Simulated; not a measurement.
# HO (quartet): correlated methods under varied settings

What do other methods and options give for HO (quartet) at this geometry, and how long do they take?

The runs use an electronic-structure code, Gaussian basis; the settings change from run to run.

12 further runs of the same task are left out: 4 that didn't finish, 8 set aside as unsound or not needed. Runs told in other sessions of the task aren't counted.

## 1. The system

The geometry is a PBE0/def2-TZVP stationary point (not a proven minimum) of the parent state, kept for this charge and spin.

2 atoms, charge 0, spin multiplicity 4.

Atoms are counted from 1 here; the program's logs count them from 0.

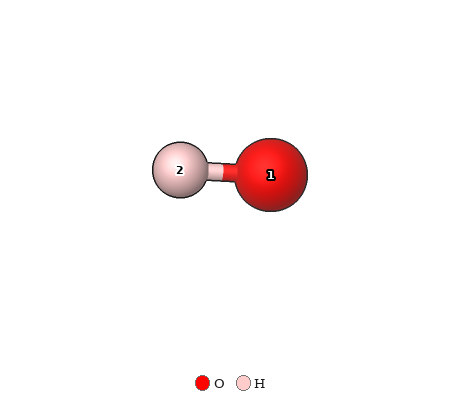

The geometry (oxygen red, hydrogen pink); atoms are numbered from 1 in the order of the file.

Coordinates:

```
O     0.0000    0.0000    0.0000
H     0.0000    0.0000    0.9731
```

## 2. CCSDT/cc-pVDZ

Input file in.yaml:

```yaml
crystal:
  periodic: [false, false, false]
  atoms:
    - {symbol: O, position_ang: [0.000000, 0.000000, 0.000000]}
    - {symbol: H, position_ang: [0.000000, 0.000000, 0.973108]}
basis:
  gaussian: {orbitals: cc-pVDZ}
magnetization: {spin_polarized: true, initial_magnetization: 3}
hamiltonian: {xc: {name: PBE}}
correlation: {method: ccsdt, electrons: valence, diis_vectors: 4}
output: {forces: true}
```

Run with:

```sh
> dft run in.yaml --threads 1 --pin off --events-out ev --progress --plain --max-ram 2393MiB
```

The log of the run:

```text
Functional definition: PBE
  name "PBE"
  cite "Perdew, Burke & Ernzerhof, Phys. Rev. Lett. 77, 3865 (1996) doi:10.1103/PhysRevLett.77.3865"
  parent pbe
  parameter kappa = 0.804
  parameter beta = 0.06672455060314922
  exchange = pbe_x(kappa = kappa, mu = beta*pi^2/3)
  correlation = pbe_c(beta = beta)
276 factors; integrals over basis functions are off by at most 1.7e-7 eV
mean field evaluation 1: about -2050.1870 eV, gradient 6.9e0 eV
mean field evaluation 2: about -2050.1804 eV, gradient 6.9e0 eV
mean field evaluation 4: about -2050.4611 eV, gradient 9.1e-1 eV
mean field evaluation 8: about -2050.4641 eV, gradient 1.9e-3 eV
mean field -2050.46408995 eV, -75.3531654510 hartree, gradient 1.1e-6 eV, S^2 3.751729; 0 other end points of the search recorded, 0 dependent functions left out
1 core orbitals not correlated: weight in the atoms' cores, before any rotation towards them, 1.000 or more for the frozen orbitals, at most 0.000 for the correlated occupied ones
reference -2044.71336778 eV, -75.1418303093 hartree; 5, 2 occupied and 13, 16 virtual orbitals, 276 factors
second order -3.10920240 eV of doubles, -0.07493354 eV of singles
cycle   1  -3.52276537 eV  change   -3.4e-1 eV  update   2.8e-2
cycle   2  -3.63921261 eV  change   -1.2e-1 eV  update   9.3e-3
cycle   3  -3.65103478 eV  change   -1.2e-2 eV  update   3.0e-3
cycle   4  -3.65089572 eV  change    1.4e-4 eV  update   1.1e-3
cycle   5  -3.65071601 eV  change    1.8e-4 eV  update   3.5e-4
cycle   6  -3.65077935 eV  change   -6.3e-5 eV  update   1.2e-4
cycle   7  -3.65088229 eV  change   -1.0e-4 eV  update   3.7e-5
cycle   8  -3.65088826 eV  change   -6.0e-6 eV  update   1.1e-5
cycle   9  -3.65089193 eV  change   -3.7e-6 eV  update   3.2e-6
cycle  10  -3.65088966 eV  change    2.3e-6 eV  update   1.1e-6
cycle  11  -3.65088934 eV  change    3.2e-7 eV  update   4.0e-7
the calculation of the forces begins
mean field evaluation 16: about -2044.7134 eV, gradient 7.7e0 eV
Total energy: -2048.36425711 eV, -75.2759980178 hartree
Atom 0 at     0.000000     0.000000     0.000000 Å, force    -0.000000    -0.000000   -10.602487 eV/Å
Atom 1 at     0.000000     0.000000     0.973108 Å, force     0.000000     0.000000    10.602487 eV/Å
Dipole moment:     0.000000     0.000000    -0.555530 e Å
```

Wall time 1.9 s (1 thread of AMD EPYC 7B13, shared host).

From the report: ⟨S²⟩ of the determinant 3.752 (pure quartet: 3.75); correlation -3.6509 eV; T1 0.008; largest double amplitude 0.04. The orbitals are Kohn-Sham ones, so correlation energy and T1 don't compare with those on Hartree-Fock orbitals.

## 3. FCI/STO-3G

Input file in.yaml:

```yaml
crystal:
  periodic: [false, false, false]
  atoms:
    - {symbol: O, position_ang: [0.000000, 0.000000, 0.000000]}
    - {symbol: H, position_ang: [0.000000, 0.000000, 0.973108]}
basis:
  gaussian: {orbitals: STO-3G, point_charges: [{charge: 1.00, position_ang: [4.387, -0.326, -0.681]}]}
magnetization: {spin_polarized: false, initial_magnetization: 3}
correlation: {method: fci, electrons: valence}
```

Same command.

The log of the run:

```text
Functional definition: HF
  name "HF"
  cite "Fock, Z. Phys. 61, 126 (1930) doi:10.1007/BF01340294"
  parent pbe
  exchange = exact_x
  correlation = 0
77 factors; integrals over basis functions are off by at most 3.4e-8 eV
mean field evaluation 1: about -2013.2119 eV, gradient 4.1e0 eV
mean field evaluation 2: about -2013.3246 eV, gradient 4.1e0 eV
mean field evaluation 4: about -2013.5024 eV, gradient 5.0e-2 eV
mean field evaluation 8: about -2013.5023 eV, gradient 3.7e-6 eV
mean field -2013.50232098 eV, -73.9948454951 hartree, gradient 3.7e-6 eV, S^2 3.750000; 0 other end points of the search recorded, 0 dependent functions left out
mean field evaluation 16: about -2013.5023 eV, gradient 1.2e-4 eV
1 core orbitals not correlated: weight in the atoms' cores, before any rotation towards them, 1.000 or more for the frozen orbitals, at most 0.000 for the correlated occupied ones
reference -2013.50232098 eV, -73.9948454951 hartree; 5, 2 occupied and 0, 3 virtual orbitals, 77 factors
state -2013.50232113 eV, -73.9948455008 hartree
Total energy: -2013.50232113 eV, -73.9948455008 hartree
```

Wall time 0.06 s (1 thread of AMD EPYC 7B13, shared host).

From the report: 10 determinants.

## 4. MRCISD+Q(7,5)/6-31G

Input file in.yaml:

```yaml
crystal:
  periodic: [false, false, false]
  atoms:
    - {symbol: O, position_ang: [0.000000, 0.000000, 0.000000]}
    - {symbol: H, position_ang: [0.000000, 0.000000, 0.973108]}
basis:
  gaussian: {orbitals: 6-31G}
magnetization: {spin_polarized: false, initial_magnetization: 3}
hamiltonian: {pseudopotentials: {relativity: none}}
correlation: {method: fic_mrcisd_q, electrons: outside_noble_gas, active_space: {window: {electrons: 7, orbitals: 5}, states: [{multiplicity: 4, weights: [1, 1, 0.5, 0.5]}]}}
```

The command is unchanged.

The log of the run:

```text
Functional definition: HF
  name "HF"
  cite "Fock, Z. Phys. 61, 126 (1930) doi:10.1007/BF01340294"
  parent pbe
  exchange = exact_x
  correlation = 0
166 factors; integrals over basis functions are off by at most 2.3e-8 eV
mean field evaluation 1: about -2042.5232 eV, gradient 1.8e1 eV
mean field evaluation 2: about -2042.5293 eV, gradient 1.8e1 eV
mean field evaluation 4: about -2043.6704 eV, gradient 9.7e-1 eV
mean field evaluation 8: about -2043.6766 eV, gradient 8.0e-4 eV
mean field -2043.67657548 eV, -75.1037288953 hartree, gradient 2.2e-6 eV, S^2 3.750000; 0 other end points of the search recorded, 0 dependent functions left out
reference -2043.67657548 eV, -75.1037288953 hartree; 6, 3 occupied and 5, 8 virtual orbitals, 166 factors
state -2043.62063043 eV, -75.1016729526 hartree
state -2040.43021543 eV, -74.9844273639 hartree
state -2040.37651758 eV, -74.9824540041 hartree
state -2025.23651562 eV, -74.4260691943 hartree
contracted CI cycle   1: correlation 0.00000000 eV, 0.0000000000 hartree, residual 1.26e1 eV
contracted CI cycle   2: correlation -1.78619545 eV, -0.0656414719 hartree, residual 1.73e0 eV
contracted CI cycle   3: correlation -1.82678153 eV, -0.0671329828 hartree, residual 3.04e-1 eV
contracted CI cycle   4: correlation -1.82795446 eV, -0.0671760872 hartree, residual 5.00e-2 eV
contracted CI cycle   5: correlation -1.82799170 eV, -0.0671774558 hartree, residual 8.94e-3 eV
contracted CI cycle   6: correlation -1.82799279 eV, -0.0671774960 hartree, residual 9.15e-4 eV
state -2043.62063043 eV, -75.1016729526 hartree; corrected -2045.49198327 eV, -75.1704439007 hartree
contracted CI cycle   1: correlation 0.00000000 eV, 0.0000000000 hartree, residual 1.24e1 eV
contracted CI cycle   2: correlation -1.78910620 eV, -0.0657484403 hartree, residual 1.63e0 eV
contracted CI cycle   3: correlation -1.82720294 eV, -0.0671484696 hartree, residual 3.40e-1 eV
contracted CI cycle   4: correlation -1.82880926 eV, -0.0672075006 hartree, residual 5.64e-2 eV
contracted CI cycle   5: correlation -1.82885633 eV, -0.0672092305 hartree, residual 1.02e-2 eV
contracted CI cycle   6: correlation -1.82885773 eV, -0.0672092818 hartree, residual 1.33e-3 eV
contracted CI cycle   7: correlation -1.82885775 eV, -0.0672092828 hartree, residual 2.64e-4 eV
state -2040.43021543 eV, -74.9844273639 hartree; corrected -2042.30467276 eV, -75.0533124001 hartree
contracted CI cycle   1: correlation 0.00000000 eV, 0.0000000000 hartree, residual 1.25e1 eV
contracted CI cycle   2: correlation -1.83760308 eV, -0.0675306677 hartree, residual 1.70e0 eV
contracted CI cycle   3: correlation -1.87988945 eV, -0.0690846630 hartree, residual 3.59e-1 eV
contracted CI cycle   4: correlation -1.88169117 eV, -0.0691508751 hartree, residual 5.88e-2 eV
contracted CI cycle   5: correlation -1.88174216 eV, -0.0691527487 hartree, residual 1.05e-2 eV
contracted CI cycle   6: correlation -1.88174366 eV, -0.0691528040 hartree, residual 1.50e-3 eV
contracted CI cycle   7: correlation -1.88174370 eV, -0.0691528053 hartree, residual 3.00e-4 eV
state -2040.37651758 eV, -74.9824540041 hartree; corrected -2042.30838440 eV, -75.0534488004 hartree
contracted CI cycle   1: correlation 0.00000000 eV, 0.0000000000 hartree, residual 1.37e1 eV
contracted CI cycle   2: correlation -2.62952222 eV, -0.0966331593 hartree, residual 2.47e0 eV
contracted CI cycle   3: correlation -2.73662725 eV, -0.1005691967 hartree, residual 4.99e-1 eV
contracted CI cycle   4: correlation -2.74187811 eV, -0.1007621620 hartree, residual 1.38e-1 eV
contracted CI cycle   5: correlation -2.74245512 eV, -0.1007833669 hartree, residual 6.52e-2 eV
contracted CI cycle   6: correlation -2.74260416 eV, -0.1007888439 hartree, residual 3.30e-2 eV
contracted CI cycle   7: correlation -2.74263605 eV, -0.1007900158 hartree, residual 1.15e-2 eV
contracted CI cycle   8: correlation -2.74263901 eV, -0.1007901248 hartree, residual 2.98e-3 eV
contracted CI cycle   9: correlation -2.74263921 eV, -0.1007901318 hartree, residual 6.94e-4 eV
contracted CI cycle  10: correlation -2.74263922 eV, -0.1007901323 hartree, residual 2.20e-4 eV
state -2025.23651562 eV, -74.4260691943 hartree; corrected -2028.13453417 eV, -74.5325694116 hartree
Total energy: -2041.00603844 eV, -75.0055884689 hartree
```

Run time: 0.51 s. Hardware: 1 thread of AMD EPYC 7B13, shared host.

From the report: 3 determinants; active occupations (of the averaged states) 2.00, 1.33, 1.33, 1.17, 1.17.

## 5. CASCI(3,5)/6-31G*

Input file in.yaml:

```yaml
crystal:
  periodic: [false, false, false]
  atoms:
    - {symbol: O, position_ang: [0.000000, 0.000000, 0.000000]}
    - {symbol: H, position_ang: [0.000000, 0.000000, 0.973108]}
basis:
  gaussian: {orbitals: "6-31G*", point_charges: [{charge: 0.50, position_ang: [3.036, -0.125, -0.462]}]}
magnetization: {spin_polarized: false, initial_magnetization: 3}
correlation: {active_space: {window: {electrons: 3, orbitals: 5}, fixed_orbitals: true}}
output: {forces: true}
```

Launched as before.

The log of the run:

```text
Functional definition: HF
  name "HF"
  cite "Fock, Z. Phys. 61, 126 (1930) doi:10.1007/BF01340294"
  parent pbe
  exchange = exact_x
  correlation = 0
157 factors; integrals over basis functions are off by at most 7.2e-4 eV
mean field evaluation 1: about -2042.6148 eV, gradient 1.8e1 eV
mean field evaluation 2: about -2042.6165 eV, gradient 1.8e1 eV
mean field evaluation 4: about -2043.7675 eV, gradient 1.1e0 eV
mean field evaluation 8: about -2043.7703 eV, gradient 1.9e-4 eV
mean field -2043.77033183 eV, -75.1071743773 hartree, gradient 1.2e-6 eV, S^2 3.750000; 0 other end points of the search recorded, 0 dependent functions left out
reference -2043.77033183 eV, -75.1071743773 hartree; 6, 3 occupied and 11, 14 virtual orbitals, 157 factors
state -2043.77251749 eV, -75.1072546992 hartree
the calculation of the forces begins
Total energy: -2043.77251749 eV, -75.1072546992 hartree
Atom 0 at     0.000000     0.000000     0.000000 Å, force    -0.332533     0.013691   -12.228503 eV/Å
Atom 1 at     0.000000     0.000000     0.973108 Å, force     0.207634    -0.008549    12.180958 eV/Å
Dipole moment:    -0.022813     0.000939    -0.537950 e Å
```

It took 0.12 s on 1 thread of AMD EPYC 7B13, shared host.

From the report: 10 determinants; active occupations 1.00, 1.00, 1.00, 0.00, 0.00.

(Continued in part 2 of 2.)
